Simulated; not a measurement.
# CH+ (singlet): correlated methods under varied settings at distance C1–H2 = 1.019 Å

What do other methods and options give for CH+ (singlet) at this geometry, and how long do they take?

Computed with an electronic-structure code, Gaussian basis. Level: the settings change from run to run.

18 further runs of the same task are left out: 12 that didn't finish, 6 set aside as unsound or not needed.

## 1. The system

The geometry derives from a PBE0/def2-TZVP stationary point (not a proven minimum). One bond is set to the value named and the two fragments are kept rigid.

2 atoms, charge 1, spin multiplicity 1.

Atoms are counted from 1 here; the program's logs count them from 0.

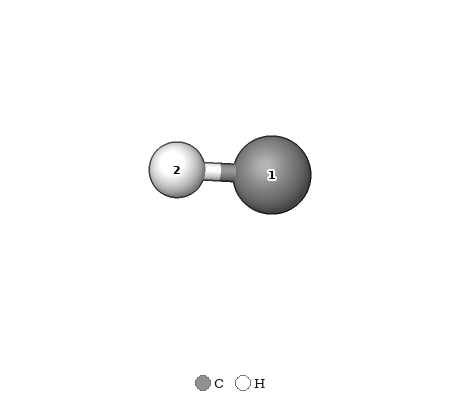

The geometry (carbon grey, hydrogen white); atoms are numbered from 1 in the order of the file.

## 2. BCCD(T) on UHF/pcseg-2

in.yaml reads:

```yaml
crystal:
  periodic: [false, false, false]
  atoms:
    - {symbol: C, position_ang: [0.000000, 0.000000, 0.000000]}
    - {symbol: H, position_ang: [0.000000, 0.000000, 1.019000]}
basis:
  gaussian: {orbitals: pcseg-2}
total_charge: 1
magnetization: {spin_polarized: true, initial_magnetization: 0}
correlation: {method: bccd_t, electrons: valence}
```

Command:

```sh
> dft run in.yaml --threads 1 --pin off --events-out ev --progress --plain --max-ram 2393MiB
```

The log of the run, shortened:

```text
Functional definition: HF
  name "HF"
  cite "Fock, Z. Phys. 61, 126 (1930) doi:10.1007/BF01340294"
  parent pbe
[...]
255 factors; integrals over basis functions are off by at most 1.1e-3 eV
[...]
mean field -1031.59886005 eV, -37.9105588640 hartree, gradient 2.5e-6 eV, S^2 0.529993; 5 other end points of the search recorded, 0 dependent functions left out
determinant -1031.59886005 eV, -37.9105588640 hartree, with singles and doubles -1034.25540513 eV, -38.0081850951 hartree
determinant -1029.89324327 eV, -37.8478786036 hartree, with singles and doubles -1032.64064759 eV, -37.9488438499 hartree
1 core orbitals not correlated: weight in the atoms' cores, before any rotation towards them, 1.000 or more for the frozen orbitals, at most 0.000 for the correlated occupied ones
reference -1031.59886005 eV, -37.9105588640 hartree; 2, 2 occupied and 41, 41 virtual orbitals, 255 factors
second order -1.81454889 eV of doubles, -0.00000000 eV of singles
cycle   1  -2.74257849 eV  change   -3.2e-1 eV  update   3.8e-2
[...]
cycle  16  -2.70606523 eV  change    5.0e-6 eV  update   2.9e-6
perturbative correction -0.05461959 eV, -0.0020072330 hartree
Total energy: -1034.35954487 eV, -38.0120121598 hartree
```

Wall time 0.45 s (1 thread of AMD EPYC 9R45, shared host).

From the report: ⟨S²⟩ of the determinant 0.530 (pure singlet: 0.00); correlation -2.7607 eV; largest double amplitude 0.12. The determinant is far from a pure spin state, so its energy mixes those of several spin states (harmless only where they are near-degenerate, as at dissociation).

## 3. MRCISD+Q(relaxed)(4,6)/def2-mTZVP

in.yaml reads:

```yaml
crystal:
  periodic: [false, false, false]
  atoms:
    - {symbol: C, position_ang: [0.000000, 0.000000, 0.000000]}
    - {symbol: H, position_ang: [0.000000, 0.000000, 1.019000]}
basis:
  gaussian: {orbitals: def2-mTZVP}
total_charge: 1
correlation: {method: fic_mrcisd_q_relaxed, electrons: outside_noble_gas, active_space: {window: {electrons: 4, orbitals: 6}}}
```

Same command.

The log of the run, shortened:

```text
Functional definition: HF
  name "HF"
  cite "Fock, Z. Phys. 61, 126 (1930) doi:10.1007/BF01340294"
  parent pbe
[...]
210 factors; integrals over basis functions are off by at most 1.3e-3 eV
[...]
mean field -1031.26923252 eV, -37.8984452759 hartree, gradient 3.6e-6 eV, S^2 0.000000; 0 other end points of the search recorded, 0 dependent functions left out; unrestricted orbitals would lower it
reference -1031.26923252 eV, -37.8984452759 hartree; 3, 3 occupied and 19, 19 virtual orbitals, 210 factors
state -1033.23242524 eV, -37.9705912776 hartree
contracted CI cycle   1: correlation 0.00000000 eV, 0.0000000000 hartree, residual 7.90e0 eV
contracted CI cycle   2: correlation -0.63576650 eV, -0.0233639881 hartree, residual 1.99e0 eV
contracted CI cycle   3: correlation -0.67910959 eV, -0.0249568173 hartree, residual 6.87e-1 eV
contracted CI cycle   4: correlation -0.68422052 eV, -0.0251446404 hartree, residual 2.95e-1 eV
contracted CI cycle   5: correlation -0.68513474 eV, -0.0251782373 hartree, residual 1.33e-1 eV
contracted CI cycle   6: correlation -0.68531411 eV, -0.0251848291 hartree, residual 4.74e-2 eV
contracted CI cycle   7: correlation -0.68533681 eV, -0.0251856634 hartree, residual 1.69e-2 eV
contracted CI cycle   8: correlation -0.68533978 eV, -0.0251857724 hartree, residual 5.71e-3 eV
contracted CI cycle   9: correlation -0.68534013 eV, -0.0251857854 hartree, residual 2.22e-3 eV
contracted CI cycle  10: correlation -0.68534020 eV, -0.0251857877 hartree, residual 9.42e-4 eV
state -1033.23242524 eV, -37.9705912776 hartree; corrected -1033.92375437 eV, -37.9959971544 hartree
Total energy: -1033.92375437 eV, -37.9959971544 hartree
```

Run time: 0.36 s. Hardware: 1 thread of AMD EPYC 9R45, shared host.

From the report: 69 determinants; active occupations 1.98, 1.87, 0.06, 0.06, 0.02, 0.01.

## 4. CCSD on RHF/cc-pVQZ

in.yaml reads:

```yaml
crystal:
  periodic: [false, false, false]
  atoms:
    - {symbol: C, position_ang: [0.000000, 0.000000, 0.000000]}
    - {symbol: H, position_ang: [0.000000, 0.000000, 1.019000]}
basis:
  gaussian: {orbitals: cc-pVQZ}
total_charge: 1
magnetization: {spin_polarized: false}
correlation: {method: ccsd, electrons: outside_noble_gas, diis_vectors: 4}
output: {forces: true}
```

Launched as before.

The log of the run, shortened:

```text
Functional definition: HF
  name "HF"
  cite "Fock, Z. Phys. 61, 126 (1930) doi:10.1007/BF01340294"
  parent pbe
[...]
493 factors; integrals over basis functions are off by at most 1.4e-3 eV
[...]
mean field -1031.40512099 eV, -37.9034390848 hartree, gradient 3.8e-6 eV, S^2 0.000000; 0 other end points of the search recorded, 0 dependent functions left out; unrestricted orbitals would lower it
[...]
1 core orbitals not correlated: weight in the atoms' cores, before any rotation towards them, 1.000 or more for the frozen orbitals, at most 0.000 for the correlated occupied ones
reference -1031.40512099 eV, -37.9034390848 hartree; 2, 2 occupied and 82, 82 virtual orbitals, 493 factors
second order -2.43796472 eV of doubles, -0.00000000 eV of singles
cycle   1  -2.85326745 eV  change   -4.2e-1 eV  update   5.6e-2
[...]
cycle  11  -3.17198564 eV  change    1.0e-6 eV  update   3.0e-7
[...]
Total energy: -1034.57710663 eV, -38.0200074071 hartree
Atom 0 at     0.000000     0.000000     0.000000 Å, force    -0.000000     0.000000    -4.264328 eV/Å
Atom 1 at     0.000000     0.000000     1.019000 Å, force    -0.000000    -0.000000     4.264328 eV/Å
Dipole moment:    -0.000000    -0.000000     0.280716 e Å
```

Run time: 1.4 s. Hardware: 1 thread of AMD EPYC 9R45, shared host; peak memory 0.27 GiB.

From the report: correlation -3.1720 eV; T1 0.010; largest double amplitude 0.11.

## 5. HF/def2-SVPD

in.yaml reads:

```yaml
crystal:
  periodic: [false, false, false]
  atoms:
    - {symbol: C, position_ang: [0.000000, 0.000000, 0.000000]}
    - {symbol: H, position_ang: [0.000000, 0.000000, 1.019000]}
basis:
  gaussian: {orbitals: def2-SVPD}
total_charge: 1
magnetization: {spin_polarized: true, initial_magnetization: 0}
hamiltonian: {xc: hf}
output: {forces: true, orbitals: {seedname: orbitals}}
```

Same command.

The log of the run, shortened:

```text
Functional definition: HF
  name "HF"
  cite "Fock, Z. Phys. 61, 126 (1930) doi:10.1007/BF01340294"
  parent pbe
[...]
283 factors; integrals over basis functions are off by at most 1.0e-3 eV
[...]
mean field -1030.32466103 eV, -37.8637329138 hartree, gradient 1.8e-5 eV, S^2 0.551575; 3 other end points of the search recorded, 0 dependent functions left out
[...]
reference -1030.32466103 eV, -37.8637329138 hartree; 3, 3 occupied and 25, 25 virtual orbitals, 283 factors
Total energy: -1030.32466103 eV, -37.8637329138 hartree
Atom 0 at     0.000000     0.000000     0.000000 Å, force    -0.000000     0.000000    -4.262839 eV/Å
Atom 1 at     0.000000     0.000000     1.019000 Å, force     0.000000    -0.000000     4.262839 eV/Å
Dipole moment:     0.000000     0.000000     0.234833 e Å
```

It took 0.09 s on 1 thread of AMD EPYC 9R45, shared host.

From the report: ⟨S²⟩ of the determinant 0.552 (pure singlet: 0.00). The determinant is far from a pure spin state, so its energy mixes those of several spin states (harmless only where they are near-degenerate, as at dissociation).

## 6. MRCISD+Q(2,3)/6-31++G**

in.yaml reads:

```yaml
crystal:
  periodic: [false, false, false]
  atoms:
    - {symbol: C, position_ang: [0.000000, 0.000000, 0.000000]}
    - {symbol: H, position_ang: [0.000000, 0.000000, 1.019000]}
basis:
  gaussian: {orbitals: "6-31++G**"}
total_charge: 1
correlation: {method: fic_mrcisd_q, electrons: outside_noble_gas, active_space: {window: {electrons: 2, orbitals: 3}, states: [{multiplicity: 1, weights: [1, 1]}, {multiplicity: 3, weights: [1]}], root: 1}}
```

The command is unchanged.

The log of the run, shortened:

```text
Functional definition: HF
  name "HF"
  cite "Fock, Z. Phys. 61, 126 (1930) doi:10.1007/BF01340294"
  parent pbe
[...]
386 factors; integrals over basis functions are off by at most 1.7e-7 eV
[...]
mean field -1031.10742907 eV, -37.8924991087 hartree, gradient 1.7e-6 eV, S^2 0.000000; 0 other end points of the search recorded, 0 dependent functions left out; unrestricted orbitals would lower it
reference -1031.10742907 eV, -37.8924991087 hartree; 3, 3 occupied and 22, 22 virtual orbitals, 386 factors
state -1031.51497120 eV, -37.9074760056 hartree
state -1027.94961606 eV, -37.7764516209 hartree
contracted CI cycle   1: correlation 0.00000000 eV, 0.0000000000 hartree, residual 1.31e1 eV
contracted CI cycle   2: correlation -2.14938498 eV, -0.0789884412 hartree, residual 2.70e0 eV
contracted CI cycle   3: correlation -2.27652453 eV, -0.0836607335 hartree, residual 9.72e-1 eV
[...]
state -1027.94961606 eV, -37.7764516209 hartree; corrected -1030.51859619 eV, -37.8708598992 hartree
state -1030.86276578 eV, -37.8835078984 hartree
contracted CI cycle   1: correlation 0.00000000 eV, 0.0000000000 hartree, residual 1.18e1 eV
contracted CI cycle   2: correlation -1.75837125 eV, -0.0646189516 hartree, residual 1.90e0 eV
contracted CI cycle   3: correlation -1.81749353 eV, -0.0667916553 hartree, residual 5.51e-1 eV
contracted CI cycle   4: correlation -1.82271897 eV, -0.0669836865 hartree, residual 1.42e-1 eV
contracted CI cycle   5: correlation -1.82301373 eV, -0.0669945188 hartree, residual 3.30e-2 eV
contracted CI cycle   6: correlation -1.82303275 eV, -0.0669952180 hartree, residual 9.43e-3 eV
contracted CI cycle   7: correlation -1.82303498 eV, -0.0669952998 hartree, residual 3.69e-3 eV
contracted CI cycle   8: correlation -1.82303522 eV, -0.0669953085 hartree, residual 8.50e-4 eV
state -1030.86276578 eV, -37.8835078984 hartree; corrected -1032.74269061 eV, -37.9525938617 hartree
Total energy: -1030.51859619 eV, -37.8708598992 hartree
```

Wall time 0.24 s (1 thread of AMD EPYC 9R45, shared host).

From the report: 5 determinants; active occupations (of the averaged states) 1.30, 0.36, 0.35.

## 7. CCSD on RHF/cc-pVDZ

in.yaml reads:

```yaml
crystal:
  periodic: [false, false, false]
  atoms:
    - {symbol: C, position_ang: [0.000000, 0.000000, 0.000000]}
    - {symbol: H, position_ang: [0.000000, 0.000000, 1.019000]}
basis:
  gaussian: {orbitals: cc-pVDZ}
total_charge: 1
magnetization: {spin_polarized: false}
correlation: {method: ccsd, electrons: all}
```

The command is unchanged.

The log of the run, shortened:

```text
Functional definition: HF
  name "HF"
  cite "Fock, Z. Phys. 61, 126 (1930) doi:10.1007/BF01340294"
  parent pbe
[...]
177 factors; integrals over basis functions are off by at most 5.4e-4 eV
[...]
mean field -1031.11480618 eV, -37.8927702125 hartree, gradient 2.4e-6 eV, S^2 0.000000; 0 other end points of the search recorded, 0 dependent functions left out; unrestricted orbitals would lower it
[...]
reference -1031.11480618 eV, -37.8927702125 hartree; 3, 3 occupied and 16, 16 virtual orbitals, 177 factors
second order -1.85569716 eV of doubles, -0.00000000 eV of singles
cycle   1  -2.33674956 eV  change   -4.8e-1 eV  update   6.0e-2
[...]
cycle  10  -2.67342082 eV  change    4.0e-7 eV  update   2.6e-7
Total energy: -1033.78822700 eV, -37.9910166155 hartree
```

Run time: 0.09 s. Hardware: 1 thread of AMD EPYC 9R45, shared host.

From the report: correlation -2.6734 eV; T1 0.008; largest double amplitude 0.12.

## 8. NEVPT4(SD)(2,7)/6-31++G**

in.yaml reads:

```yaml
crystal:
  periodic: [false, false, false]
  atoms:
    - {symbol: C, position_ang: [0.000000, 0.000000, 0.000000]}
    - {symbol: H, position_ang: [0.000000, 0.000000, 1.019000]}
basis:
  gaussian: {orbitals: "6-31++G**"}
total_charge: 1
correlation: {method: fic_nevpt4_sd, electrons: all, active_space: {window: {electrons: 2, orbitals: 7}}}
```

Same command.

The log of the run:

```text
Functional definition: HF
  name "HF"
  cite "Fock, Z. Phys. 61, 126 (1930) doi:10.1007/BF01340294"
  parent pbe
  exchange = exact_x
  correlation = 0
226 factors; integrals over basis functions are off by at most 7.5e-4 eV
mean field evaluation 1: about -1030.9338 eV, gradient 6.9e0 eV
mean field evaluation 2: about -1030.9334 eV, gradient 6.9e0 eV
mean field evaluation 4: about -1031.1071 eV, gradient 2.3e-1 eV
mean field evaluation 8: about -1031.1074 eV, gradient 4.2e-4 eV
mean field -1031.10742911 eV, -37.8924991100 hartree, gradient 1.7e-6 eV, S^2 0.000000; 0 other end points of the search recorded, 0 dependent functions left out; unrestricted orbitals would lower it
reference -1031.10742911 eV, -37.8924991100 hartree; 3, 3 occupied and 22, 22 virtual orbitals, 226 factors
state -1032.57829314 eV, -37.9465523660 hartree
state -1032.57829314 eV, -37.9465523660 hartree; corrected -1033.90093615 eV, -37.9951586002 hartree
Total energy: -1033.90093615 eV, -37.9951586002 hartree
```

Run time: 0.45 s. Hardware: 1 thread of AMD EPYC 9R45, shared host.

From the report: 17 determinants; active occupations 1.87, 0.06, 0.06, 0.00, 0.00, 0.00, 0.00.

## 9. CCSD on RHF/cc-pVTZ-DK

in.yaml reads:

```yaml
crystal:
  periodic: [false, false, false]
  atoms:
    - {symbol: C, position_ang: [0.000000, 0.000000, 0.000000]}
    - {symbol: H, position_ang: [0.000000, 0.000000, 1.019000]}
basis:
  gaussian: {orbitals: cc-pVTZ-DK}
total_charge: 1
magnetization: {spin_polarized: false}
correlation: {method: ccsd, electrons: outside_noble_gas}
scf: {lower_state_search: light}
output: {forces: true}
```

Launched as before.

The log of the run, shortened:

```text
Functional definition: HF
  name "HF"
  cite "Fock, Z. Phys. 61, 126 (1930) doi:10.1007/BF01340294"
  parent pbe
[...]
249 factors; integrals over basis functions are off by at most 1.4e-3 eV
[...]
mean field -1031.75750681 eV, -37.9163890247 hartree, gradient 2.2e-6 eV, S^2 0.000000; 0 other end points of the search recorded, 0 dependent functions left out; unrestricted orbitals would lower it
[...]
1 core orbitals not correlated: weight in the atoms' cores, before any rotation towards them, 1.000 or more for the frozen orbitals, at most 0.000 for the correlated occupied ones
reference -1031.75750681 eV, -37.9163890247 hartree; 2, 2 occupied and 41, 41 virtual orbitals, 249 factors
second order -2.27297205 eV of doubles, -0.00000000 eV of singles
cycle   1  -2.72870213 eV  change   -4.6e-1 eV  update   5.8e-2
[...]
cycle   9  -3.05261666 eV  change    6.6e-7 eV  update   2.9e-6
[...]
Total energy: -1034.81012346 eV, -38.0285706177 hartree
Relativity: scalar
Atom 0 at     0.000000     0.000000     0.000000 Å, force     0.000000    -0.000000    -4.312156 eV/Å
Atom 1 at     0.000000     0.000000     1.019000 Å, force     0.000000     0.000000     4.312156 eV/Å
Dipole moment:    -0.000000     0.000000     0.280517 e Å
```

It took 0.21 s on 1 thread of AMD EPYC 9R45, shared host.

From the report: correlation -3.0526 eV; T1 0.010; largest double amplitude 0.12.

## 10. CISD/6-31G

in.yaml reads:

```yaml
crystal:
  periodic: [false, false, false]
  atoms:
    - {symbol: C, position_ang: [0.000000, 0.000000, 0.000000]}
    - {symbol: H, position_ang: [0.000000, 0.000000, 1.019000]}
basis:
  gaussian: {orbitals: 6-31G}
total_charge: 1
correlation: {active_space: {ras: {orbitals: [2, 0, 8], electrons: 4, max_holes: 2, max_particles: 2}, fixed_orbitals: true}}
accuracy: high
```

Launched as before.

The log of the run:

```text
Functional definition: HF
  name "HF"
  cite "Fock, Z. Phys. 61, 126 (1930) doi:10.1007/BF01340294"
  parent pbe
  exchange = exact_x
  correlation = 0
242 factors; integrals over basis functions are off by at most 2.9e-9 eV
mean field evaluation 1: about -1030.5027 eV, gradient 6.1e0 eV
mean field evaluation 2: about -1030.5010 eV, gradient 6.0e0 eV
mean field evaluation 4: about -1030.6494 eV, gradient 2.4e-1 eV
mean field evaluation 8: about -1030.6496 eV, gradient 6.2e-5 eV
mean field -1030.64963858 eV, -37.8756756182 hartree, gradient 6.6e-9 eV, S^2 0.000000; 0 other end points of the search recorded, 0 dependent functions left out
reference -1030.64963858 eV, -37.8756756182 hartree; 3, 3 occupied and 8, 8 virtual orbitals, 242 factors
state -1032.42895093 eV, -37.9410641412 hartree
Total energy: -1032.42895093 eV, -37.9410641412 hartree
```

Run time: 0.06 s. Hardware: 1 thread of AMD EPYC 9R45, shared host.

From the report: 129 determinants.

## 11. All runs side by side

Where basis and cores are those of an earlier FCI/cc-pVQZ run (-1034.6517 eV), and the state is the same kind, the miss against it is given.

```tsv
level	correlated	functions	energy (eV)	from FCI (meV)	time
BCCD(T) on UHF/pcseg-2	valence	44	-1034.3595		0.45 s
MRCISD+Q(relaxed)(4,6)/def2-mTZVP	outside noble gas	22	-1033.9238		0.36 s
CCSD on RHF/cc-pVQZ	outside noble gas	85	-1034.5771	74.6	1.4 s
HF/def2-SVPD		28	-1030.3247		0.09 s
MRCISD+Q(2,3)/6-31++G** (excited root 1 of an average)	outside noble gas	25	-1030.5186		0.24 s
CCSD on RHF/cc-pVDZ	all	19	-1033.7882		0.09 s
NEVPT4(SD)(2,7)/6-31++G**	all	25	-1033.9009		0.45 s
CCSD on RHF/cc-pVTZ-DK	outside noble gas	44	-1034.8101		0.21 s
CISD/6-31G	valence	11	-1032.4290		0.06 s
```

## 12. Summary of results

```
quantity                       value
    runs                           9
quickest          CISD/6-31G, 0.06 s
 slowest  CCSD on RHF/cc-pVQZ, 1.4 s
```

What this shows: Total energies in different bases, with other cores or another treatment of relativity can't be set against each other. CCSD on RHF/cc-pVQZ took 24 times as long as CISD/6-31G; the jobs differ in more than the method.
